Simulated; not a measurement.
# Au: how the functional changes the phonons

Gold (Au, space group Fm3̄m, No. 225). Each set was computed at the lattice constants that its functional gives at zero pressure. All runs share their settings: phonons by linear response on a 4 × 4 × 4 mesh of wavevectors (a plane-wave cutoff of 420 eV and 24 × 24 × 24 k-points).

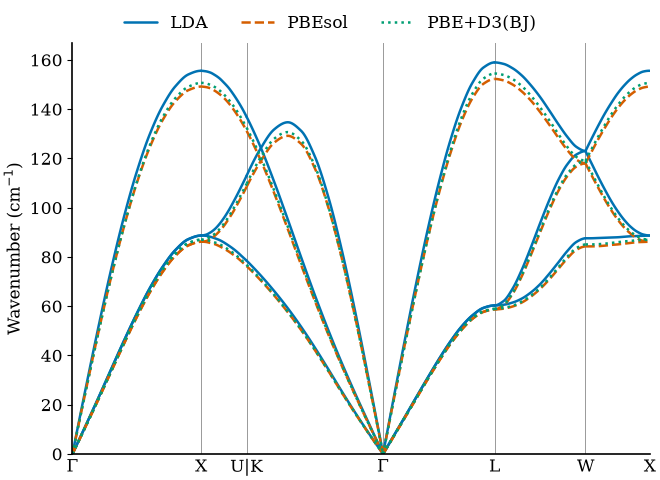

| functional | lattice constants | highest frequency on the path |
| --- | --- | --- |
| LDA | a = 4.048 Å | 159 cm⁻¹ |
| PBEsol | a = 4.083 Å | 152 cm⁻¹ |
| PBE+D3(BJ) | a = 4.103 Å | 154 cm⁻¹ |

The highest frequency is 159 cm⁻¹ with LDA and 152 cm⁻¹ with PBEsol, 4.4 % apart. At X the lowest branch lies at 88.7 cm⁻¹ (LDA), 86.2 cm⁻¹ (PBEsol) and 87.0 cm⁻¹ (PBE+D3(BJ)).

Run times and hardware (DFPT phonons, Au, 1 atom, k-mesh 24×24×24, cutoff 420 eV, q-mesh 4×4×4), on shared hosts:

| level | hardware | wall time |
| --- | --- | --- |
| LDA | 4 threads of Arm Neoverse V1 | 5.9 min |
| PBEsol | 4 threads of Arm Neoverse V2 | 4.8 min |
| PBE+D3(BJ) | 4 threads of Arm Neoverse V2 | 4.8 min |
